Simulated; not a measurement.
## SiC (F-43m): Ta_Si, q = −1

One charge state (−1) of a substitutional impurity in SiC (F-43m), run in a cell of 54 host atoms with 1 Si taken out and 1 Ta put in.

Method: plane-wave PAW DFT, r2SCAN; relaxation and single points of a defect supercell at fixed charge in a uniform background.

### Step 1. Starting point

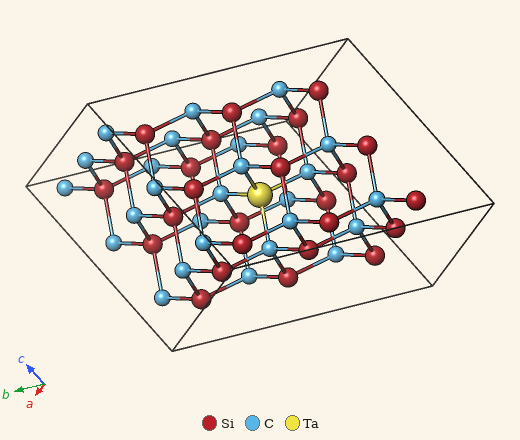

The cell as given, from a free direction (silicon red, carbon blue, tantalum yellow).

The cell holds 54 atoms: 26 Si, 27 C and 1 Ta. Its edges and angles: a = 9.242 Å, b = 9.242 Å, c = 9.242 Å, α = 60.0°, β = 60.0°, γ = 60.0°. It derives from SiC (space group F-43m). Nearest the centre at fractional (0.333, 0.667, 0.667): Ta35 at 0.00 Å, C30 at 1.89 Å, C34 at 1.89 Å, C36 at 1.89 Å, C18 at 1.89 Å, Si25 at 3.08 Å, Si23 at 3.08 Å, Si13 at 3.08 Å. The cell carries charge −1.

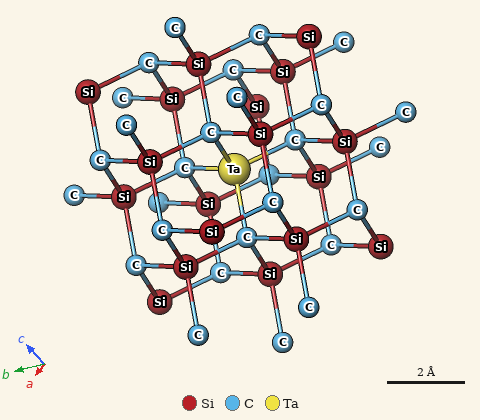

The atoms within 5 Å of the centre.

Coordinates:

```xyz
54
Lattice="0.0000 6.5349 6.5349 6.5349 0.0000 6.5349 6.5349 6.5349 0.0000" Properties=species:S:1:pos:R:3 pbc="T T T"
Si    0.0000    0.0000    0.0000
C     1.0891    1.0891    1.0891
Si    2.1783    2.1783    0.0000
C     3.2674    3.2674    1.0891
Si    4.3566    4.3566    0.0000
C     5.4457    5.4457    1.0891
Si    2.1783    0.0000    2.1783
C     3.2674    1.0891    3.2674
Si    4.3566    2.1783    2.1783
C     5.4457    3.2674    3.2674
Si    6.5349    4.3566    2.1783
C     7.6240    5.4457    3.2674
Si    4.3566    0.0000    4.3566
C     5.4457    1.0891    5.4457
Si    6.5349    2.1783    4.3566
C     7.6240    3.2674    5.4457
Si    8.7132    4.3566    4.3566
C     9.8023    5.4457    5.4457
Si    0.0000    2.1783    2.1783
C     1.0891    3.2674    3.2674
Si    2.1783    4.3566    2.1783
C     3.2674    5.4457    3.2674
Si    4.3566    6.5349    2.1783
C     5.4457    7.6240    3.2674
Si    2.1783    2.1783    4.3566
C     3.2674    3.2674    5.4457
Si    4.3566    4.3566    4.3566
C     5.4457    5.4457    5.4457
Si    6.5349    6.5349    4.3566
C     7.6240    7.6240    5.4457
Si    4.3566    2.1783    6.5349
C     5.4457    3.2674    7.6240
Si    6.5349    4.3566    6.5349
C     7.6240    5.4457    7.6240
Ta    8.7132    6.5349    6.5349
C     9.8023    7.6240    7.6240
Si    0.0000    4.3566    4.3566
C     1.0891    5.4457    5.4457
Si    2.1783    6.5349    4.3566
C     3.2674    7.6240    5.4457
Si    4.3566    8.7132    4.3566
C     5.4457    9.8023    5.4457
Si    2.1783    4.3566    6.5349
C     3.2674    5.4457    7.6240
Si    4.3566    6.5349    6.5349
C     5.4457    7.6240    7.6240
Si    6.5349    8.7132    6.5349
C     7.6240    9.8023    7.6240
Si    4.3566    4.3566    8.7132
C     5.4457    5.4457    9.8023
Si    6.5349    6.5349    8.7132
C     7.6240    7.6240    9.8023
Si    8.7132    8.7132    8.7132
C     9.8023    9.8023    9.8023
```

The host's dielectric constants go in as inputs: 7.06 for the electrons alone, 10.43 with the ions, computed on the host (DFPT, PBEsol, on the r2SCAN cell), and a cell off the functional's own equilibrium shifts the ionic part.

The cell's shortest repeat is 9.2 Å.

### Step 2. Relaxation, r2SCAN

Random displacements of about 0.05 Å break the site symmetry at the start, so that the relaxation can reach a distorted minimum if there is one. Forces are taken on a 2×2×2 shifted mesh. The cell holds 1 electron more than the neutral one, with a uniform background that keeps it neutral on the whole.

qm1.relax/input.yaml reads:

```yaml
crystal:
  lattice:
    - [0.0, 2.17829624, 2.17829624]
    - [2.17829624, 0.0, 2.17829624]
    - [2.17829624, 2.17829624, 0.0]
  atoms:
    - { symbol: Si, position: [0.0, 0.0, 0.0] }
    - { symbol: C, position: [0.25, 0.25, 0.25] }
  supercell: [3, 3, 3]
  defects: [{ substitution: { at: 34, symbol: Ta } }]
total_charge: -1
basis:
  ecutwfc: 500
  xc_grid: 2
hamiltonian:
  xc: r2scan
  pseudopotentials: { kind: paw, paw: { folder: soft_1 } }
kpoints:
  mp_grid: { grid: [2, 2, 2], shift: [0.5, 0.5, 0.5] }
scf:
  occupations: { method: fixed }
  max_iter: 80
output:
  forces: true
  charged_corrections: { epsilon: 7.06, static_epsilon: 10.43 }
relax:
  f_tol: 0.02
  max_steps: 80
  random_displacement: { amplitude: 0.05, seed: 4404 }
checkpoint:
  write: "../qm1.relax.run"
  compress: false
  write_wavefunctions: true
  write_every: 100000
```

Launch:

```
$ dft run input.yaml --threads 4 --pin off --max-ram 7536MiB --backend cpu --events-out ev --progress --plain --runs-dir out
```

Numbers of over 12 decimals in the logs are rounded to 6 here.

The program printed:

```text
[... repeated set-up lines and file paths are left out, and long positions are rounded to six places ...]
Engine: dft, aarch64-unknown-linux-gnu
Pseudopotentials: kind: paw
Pseudopotential: Si, paw, valence charge 4, recommended cutoff 500 eV (meta_gga), soft_1/Si.paw
Pseudopotential: C, paw, valence charge 4, recommended cutoff 500 eV (meta_gga), soft_1/C.paw
Pseudopotential: Ta, paw, valence charge 13, recommended cutoff 500 eV (meta_gga), soft_1/Ta.paw
Functional definition: r2SCAN
  parameter k0 = 0.174
  parameter k1 = 0.065
  parameter a1 = 4.9479
  exchange = r2scan_x(k0 = k0, k1 = k1, a1 = a1)
  correlation = r2scan_c
Crystal: 54 atoms, lattice volume = 558.142 Å³
Basis set: ecut = 500 eV, 14163 PW (Γ), exchange–correlation on 144×144×144 points (8 copies of the dense FFT grid, shifted against one another)
Bands: 167, of which v1, the nominal top of the filled ones, is band 113 counted from 1 (112 counted from 0)
Symmetry: 1 space group operations
k-points: 4 of 8 (time reversal used)
Non-local potential: Si, projectors of the file, l = 0: 2, l = 1: 2, l = 2: 1
Non-local potential: C, projectors of the file, l = 0: 2, l = 1: 2, l = 2: 1
Non-local potential: Ta, projectors of the file, l = 0: 3, l = 1: 2, l = 2: 2, l = 3: 1
PAW form: soft (Blöchl's): semilocal exchange-correlation on the pseudo side does not see the compensation charge
PAW frozen core: Si, regenerated for the run's functional (the file was generated under x = pbe(κ = 0.804, μ = 0.219515), c = pbe(β = 0.066725))
PAW frozen core: C, regenerated for the run's functional (the file was generated under x = pbe(κ = 0.804, μ = 0.219515), c = pbe(β = 0.066725))
PAW frozen core: Ta, regenerated for the run's functional (the file was generated under x = pbe(κ = 0.804, μ = 0.219515), c = pbe(β = 0.066725))
PAW one-centre angular grid: Si, 302 points (default); XC on 160 Gauss nodes
PAW one-centre angular grid: C, 302 points (default); XC on 219 of its mesh's 2255 points in the sphere
PAW one-centre angular grid: Ta, 590 points (default); XC on 160 Gauss nodes
Initial density: superposition of atomic densities (chi_scale 0.1, normalization cell, long waves kept (reshape's long-wave potential 0.15 eV rms))
Initial wavefunctions: pseudopotential atomic-orbital guess
Functional: x = r2scan, c = r2scan; τ floored in thin density (d = 2e-4 eV/Å³)
SCF iter   1: F=—  HF=-33383.800887 eV  |F-HF|=—  |Δ(HF+E_count)|=         —  Δρ=1.33e-1  dr2=1.32e2  dr2_τ=1.45e1  ethr=3.10e-3  ⟨swp⟩=4.5  Hψ=2308  notcnv=0  defer=207
preconditioner: auto → Resta (q_TF=auto, 2.347 Å⁻¹)  ε∞=4.0  [insulator: Δε(μ)=0.172 eV  Ē_g=13.353 eV  n_scr=112 (ndim 8)  ℏωp=23.2 eV  f_vac=0.000  ε∞_Penn≈4.0]
SCF iter   2: F=—  HF=-33352.972533 eV  |F-HF|=—  |Δ(HF+E_count)|=    3.08e1  Δρ=5.04e-2  dr2=1.35e1  dr2_τ=1.71e0  ethr=3.10e-3  ⟨swp⟩=5.0  Hψ=1651  notcnv=0  defer=206
SCF iter   3: F=—  HF=-33353.468224 eV  |F-HF|=—  |Δ(HF+E_count)|=   4.96e-1  Δρ=2.08e-2  dr2=2.18e0  dr2_τ=3.22e-1  ethr=3.10e-3  ⟨swp⟩=3.8  Hψ=974  notcnv=0  defer=206
SCF iter   4: F=—  HF=-33353.646686 eV  |F-HF|=—  |Δ(HF+E_count)|=   1.78e-1  Δρ=7.86e-3  dr2=3.53e-1  dr2_τ=4.70e-2  ethr=9.64e-4  ⟨swp⟩=3.2  Hψ=756  notcnv=0  defer=207
SCF iter   5: F=—  HF=-33353.673687 eV  |F-HF|=—  |Δ(HF+E_count)|=   2.70e-2  Δρ=1.22e-3  dr2=8.53e-3  dr2_τ=9.26e-4  ethr=1.56e-4  ⟨swp⟩=3.0  Hψ=846  notcnv=0  defer=208
SCF iter   6: F=—  HF=-33353.674866 eV  |F-HF|=—  |Δ(HF+E_count)|=   1.18e-3  Δρ=3.99e-4  dr2=7.77e-4  dr2_τ=1.01e-4  ethr=3.77e-6  ⟨swp⟩=3.0  Hψ=1055  notcnv=0  defer=208
SCF iter   7: F=—  HF=-33353.675085 eV  |F-HF|=—  |Δ(HF+E_count)|=   2.19e-4  Δρ=9.68e-5  dr2=9.50e-5  dr2_τ=1.18e-5  ethr=3.44e-7  ⟨swp⟩=2.0  Hψ=861  notcnv=0  defer=208
SCF iter   8: F=-33353.675081 eV  HF=-33353.675081 eV  |F-HF|=1.21e-8  |Δ(HF+E_count)|=   4.20e-6  Δρ=2.00e-5  dr2=2.02e-6  dr2_τ=1.41e-7  ethr=4.42e-9  ⟨swp⟩=4.0  Hψ=2353  notcnv=0
SCF 1 converged in 8 iterations: F = -33353.675081 eV  dr2 = 2.02e-6
  greatest PAW one-centre occupation: 1.000 electrons in one spin orbital (limit 2), on the Ta atom at site 34 (counted from 0), in its partial waves of l = 0
relax step   1: F+E_penalty+E_count = -33353.67508084 eV  Δ(F+E_penalty+E_count) = +0.000e0 eV  max|allowed force component| = 5.205e0 eV/Å  Δτ_max = 0.0000 Å  (8 SCF iters, dr2 threshold 1.00e-5 eV, accepted)
[... the SCF cycles and remarks between the steps are left out from here to the last step ...]
relax step   2: F+E_penalty+E_count = -33356.46284011 eV  Δ(F+E_penalty+E_count) = -2.788e0 eV  max|allowed force component| = 1.137e0 eV/Å  Δτ_max = 0.1591 Å  (6 SCF iters, dr2 threshold 1.00e-4 eV, accepted)
relax step   3: F+E_penalty+E_count = -33356.68304977 eV  Δ(F+E_penalty+E_count) = -2.202e-1 eV  max|allowed force component| = 1.660e0 eV/Å  Δτ_max = 0.2000 Å  (6 SCF iters, dr2 threshold 8.08e-5 eV, accepted)
relax step   4: F+E_penalty+E_count = -33356.90179949 eV  Δ(F+E_penalty+E_count) = -2.187e-1 eV  max|allowed force component| = 4.744e-1 eV/Å  Δτ_max = 0.2000 Å  (6 SCF iters, dr2 threshold 1.00e-4 eV, accepted)
relax step   5: F+E_penalty+E_count = -33356.92021457 eV  Δ(F+E_penalty+E_count) = -1.842e-2 eV  max|allowed force component| = 7.103e-2 eV/Å  Δτ_max = 0.0310 Å  (5 SCF iters, dr2 threshold 1.84e-5 eV, accepted)
relax step   6: F+E_penalty+E_count = -33356.92074119 eV  Δ(F+E_penalty+E_count) = -5.266e-4 eV  max|allowed force component| = 1.074e-2 eV/Å  Δτ_max = 0.0067 Å  (6 SCF iters, accepted)
SCF iter   1: F=—  HF=-33356.921001 eV  |F-HF|=—  |Δ(HF+E_count)|=         —  Δρ=4.85e-5  dr2=1.29e-5  dr2_τ=4.24e-5  ethr=4.91e-8  ⟨swp⟩=4.8  Hψ=1308  notcnv=0  defer=208
SCF iter   2: F=—  HF=-33356.920763 eV  |F-HF|=—  |Δ(HF+E_count)|=   2.38e-4  Δρ=2.58e-5  dr2=2.87e-6  dr2_τ=1.18e-7  ethr=5.71e-9  ⟨swp⟩=2.0  Hψ=1152  notcnv=0  defer=188
SCF iter   3: F=—  HF=-33356.920762 eV  |F-HF|=—  |Δ(HF+E_count)|=   2.77e-7  Δρ=7.27e-6  dr2=5.74e-7  dr2_τ=9.76e-8  ethr=1.27e-9  ⟨swp⟩=2.0  Hψ=922  notcnv=0  defer=188
SCF iter   4: F=-33356.920762 eV  HF=-33356.920762 eV  |F-HF|=1.97e-8  |Δ(HF+E_count)|=   3.84e-8  Δρ=2.61e-6  dr2=5.07e-8  dr2_τ=6.45e-9  ethr=4.42e-11  ⟨swp⟩=3.8  Hψ=2374  notcnv=0
SCF 7 converged in 4 iterations: F = -33356.920762 eV  dr2 = 5.07e-8
relax step   7: F+E_penalty+E_count = -33356.92076230 eV  Δ(F+E_penalty+E_count) = -2.111e-5 eV  max|allowed force component| = 2.588e-3 eV/Å  Δτ_max = 0.0006 Å  (4 SCF iters, accepted)
NSCF: frozen V_eff on 4 k-points
the band table was solved once a step of the walk had ended and its energy, with any forces and stress, was formed, with the checks that follow a solve (3841 applications of the Hamiltonian). They found nothing against the state; [...]
iter 1 solved again at ethr=2.25e-11 eV; its pass at ethr=3.10e-3 eV (dr2=5.08e-8 eV) is discarded
SCF iter   1: F=—  HF=-33356.920762 eV  |F-HF|=—  |Δ(HF+E_count)|=         —  Δρ=2.61e-6  dr2=5.09e-8  dr2_τ=6.46e-9  ethr=2.25e-11  ⟨swp⟩=1.0  Hψ=1868  notcnv=0
SCF iter   2: F=-33356.920762 eV  HF=-33356.920762 eV  |F-HF|=1.08e-9  |Δ(HF+E_count)|=   2.75e-9  Δρ=1.46e-6  dr2=1.07e-8  dr2_τ=1.83e-9  ethr=2.25e-11  ⟨swp⟩=4.0  Hψ=1832  notcnv=0
SCF 8 converged in 2 iterations: F = -33356.920762 eV  dr2 = 1.07e-8
NSCF: frozen V_eff on 4 k-points
the band table was solved once a step of the walk had ended and its energy, with any forces and stress, was formed, with the checks that follow a solve (2521 applications of the Hamiltonian). They found nothing against the state; [...]
SCF converged after 2 iterations
Free energy (F): -33356.920762 eV
Harris-Foulkes:  -33356.920762 eV  (|F-HF|=1.08e-9)
Internal energy: -33356.920762 eV  (E = F + TS)
E sigma→0 (E₀):  -33356.920762 eV
Fermi energy:    12.196583 eV
--- Per-component energies (eV) ---
  E_band       = 523.898344
  E_kinetic    = 3994.319341
  E_local      = -3642.449703  (includes V_loc(G=0)·N_el)
  E_nonlocal   = 1162.218312
  E_hartree    = 1308.577489
  E_xc         = -3005.377266
  E_vxc        = -3409.376754  (∫ρ·V_xc dr)
  E_paw        = -24554.395124  (= ΣΔE_a)
  E_vpaw       = -358.011692  (= ΣTr[D̂ρ^β])
  E_aug_tail   = 0.000447  (compensation charges beyond the density's cutoff)
  E_vtau       = 160.044936  (kinetic-family band-sum trace: ∫τ·v_τ [+ j·A + Jᵃ·Aᵃ] dr)
  E_ewald      = -8616.401566
  E_core_change = -3.412693  (= ΣΔE_core)
  E_smearing   = -0.000000  (= −TS)
  E_closure    = -0.000000  (closes the sum)
  E_deformation_potential = -18.505103  (in the stress; not in F)
  Σ components = -33356.920762   (vs F -33356.920762, Δ=0.00e0)
--- Forces (eV/Å), atoms counted from 1 ---
  atom   1  Si    -0.00090433     0.00054807     0.00078087
  atom   2  C     -0.00014431     0.00025161    -0.00023600
  [... 2 atoms left out ...]
  atom   5  Si    -0.00084808     0.00091815     0.00010021
  [... 7 atoms left out ...]
  atom  13  Si    -0.00208497     0.00102182     0.00166220
  [... 4 atoms left out ...]
  atom  18  C      0.00187592     0.00010022     0.00005184
  [... 4 atoms left out ...]
  atom  23  Si     0.00005350    -0.00028022    -0.00040730
  [... 6 atoms left out ...]
  atom  30  C      0.00178157    -0.00184081     0.00038892
  atom  31  Si     0.00043024    -0.00130025    -0.00065132
  [... 2 atoms left out ...]
  atom  34  C      0.00023454    -0.00187840    -0.00023239
  atom  35  Ta    -0.00104340    -0.00001526    -0.00253019
  atom  36  C     -0.00027187    -0.00022536     0.00029847
  [... 16 atoms left out ...]
  atom  53  Si     0.00149157    -0.00076248     0.00049352
  [... 1 atom left out ...]
  max |Σ_I F_I| component: 3.14e-3 eV/Å
--- Charged-cell corrections in eV (Makov–Payne, q = -1.000 e, ε = 10.430) ---
  F (periodic)     = -33356.920762  (uncorrected; the corrections below are reported, never added to it)
  E_corr1          = +0.242156  (monopole, q²α_M/2εL)
  F Makov-Payne    = -33356.678606  (F + E_corr1; no measured alignment; for a localised charge, not one spread in a band: unchecked)
  no potential alignment in this run, which stands beside a crystal: run the host's input off dft write-host-input, and read the two finished runs by dft place-levels (neither reads a slab, a wire or a sheet, whose cell leaves a vacuum)
--- Band table (eV) ---
  k-point 0: bands = ["-58.9051", "-25.0257", "-24.9710", "-24.9065", [... 159 left out ...] "18.4274", "18.4287", "18.6502", "18.7782"]
  k-point 1: bands = ["-58.9051", "-25.0257", "-24.9710", "-24.9065", [... 159 left out ...] "18.3377", "18.3771", "18.4535", "18.4973"]
  [... further k-points left out ...]
--- Relaxed structure (7 steps of the walk, 7 accepted, 0 SCFs on fresh bases) ---
  F+E_penalty+E_count = -33356.92076230 eV   max|allowed force component| = 2.588e-3 eV/Å
  atoms:
    - { symbol: Si, position: [-4.169164783307175e-5, -0.000502, 0.000174] }
    - { symbol: C, position: [0.084075, 0.082712, 0.082876] }
    [... 2 atoms left out ...]
    - { symbol: Si, position: [-0.001165, 0.001239, 0.665377] }
    [... 7 atoms left out ...]
    - { symbol: Si, position: [-0.000921, 0.665769, 0.001434] }
    [... 4 atoms left out ...]
    - { symbol: C, position: [0.067766, 0.755369, 0.753465] }
    [... 4 atoms left out ...]
    - { symbol: Si, position: [0.333117, 0.003091, 0.666106] }
    [... 6 atoms left out ...]
    - { symbol: C, position: [0.423695, 0.394592, 0.756678] }
    - { symbol: Si, position: [0.333273, 0.665652, 0.003811] }
    [... 2 atoms left out ...]
    - { symbol: C, position: [0.420490, 0.755371, 0.400762] }
    - { symbol: Ta, position: [0.338598, 0.661707, 0.671593] }
    - { symbol: C, position: [0.424093, 0.757435, 0.757084] }
    [... 16 atoms left out ...]
    - { symbol: Si, position: [0.670825, 0.665642, 0.666250] }
    [... 1 atom left out ...]
```

It took 3 min on 4 threads of Arm Neoverse V1, shared host; peak memory 2.8 GiB; 12 min of CPU time.

Step by step:

| step | energy less that of the first step (eV) | largest force component (eV/Å) |
| --- | --- | --- |
| 1 | 0.0000 | 5.2055 |
| 2 | -2.7878 | 1.1369 |
| 3 | -3.0080 | 1.6604 |
| 4 | -3.2267 | 0.4744 |
| 5 | -3.2451 | 0.0710 |
| 6 | -3.2457 | 0.0107 |
| 7 | -3.2457 | 0.0026 |

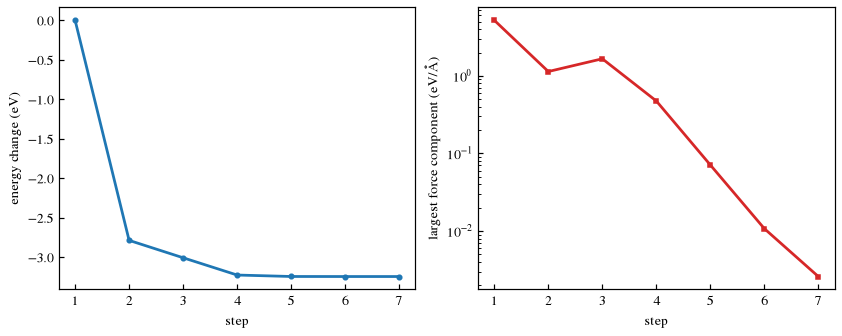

Energy and largest force along the relaxation.

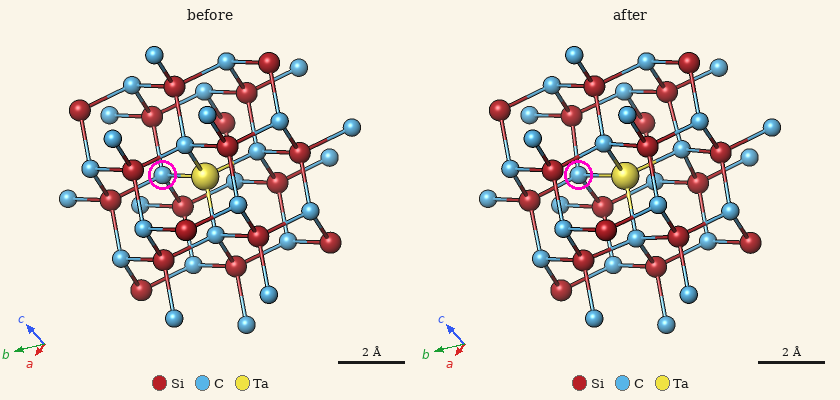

Before and after: the atoms that start within 5 Å of the centre. C36, which moves most, is ringed if it is among them.

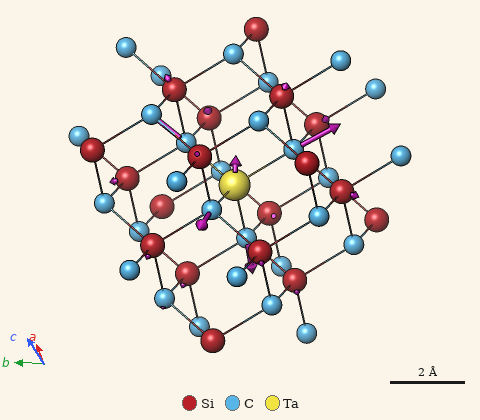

Displacements in the relaxation from the typed sites near the centre, exaggerated, the mean shift taken out; the longest in the cell stands for 0.17 Å.

The atoms that moved most (Å, from the sites as typed, ahead of the random displacement, the mean shift of all atoms taken out):

| atom | dx | dy | dz | length |
| --- | --- | --- | --- | --- |
| C36 | 0.100 | 0.091 | 0.100 | 0.168 |
| C30 | -0.096 | 0.086 | -0.096 | 0.161 |
| C18 | 0.062 | -0.082 | -0.064 | 0.122 |
| C34 | -0.064 | -0.082 | 0.062 | 0.122 |
| Ta35 | 0.004 | 0.063 | 0.004 | 0.064 |
| Si29 | -0.023 | -0.008 | -0.023 | 0.033 |
| Si31 | 0.023 | 0.021 | -0.005 | 0.031 |
| Si53 | -0.005 | 0.021 | 0.023 | 0.031 |

The largest force component ends at 0.0026 eV/Å, within the tolerance of 0.02 eV/Å. The energy fell by 3.25 eV, counted from the randomly displaced start.

Neighbours of Ta35 at the end:

| atom | distance (Å) |
| --- | --- |
| C36 | 2.013 |
| C30 | 2.017 |
| C34 | 2.045 |
| C18 | 2.045 |
| Si53 | 3.064 |
| Si31 | 3.064 |
| Si47 | 3.069 |
| Si25 | 3.069 |
| Si51 | 3.094 |
| Si13 | 3.094 |
| Si23 | 3.105 |
| Si29 | 3.120 |

(Continued in part 2 of 2.)

[Logs are printed without paths, hosts, clocks, repeated set-up lines and the standing remarks that a program may print on its own settings, such as how far it seeks lower states.]

[Hosts, paths, dates, database ids (printed as entryN), source tags and the programs' standing remarks are cut or masked in the printed files.]

[A defect's name tells the site on which it was built; relaxed atoms can leave that site.]

[For some hosts the program warned that the k-mesh of the response run may be too coarse for force constants and the static dielectric constant; such warnings are not shown here.]
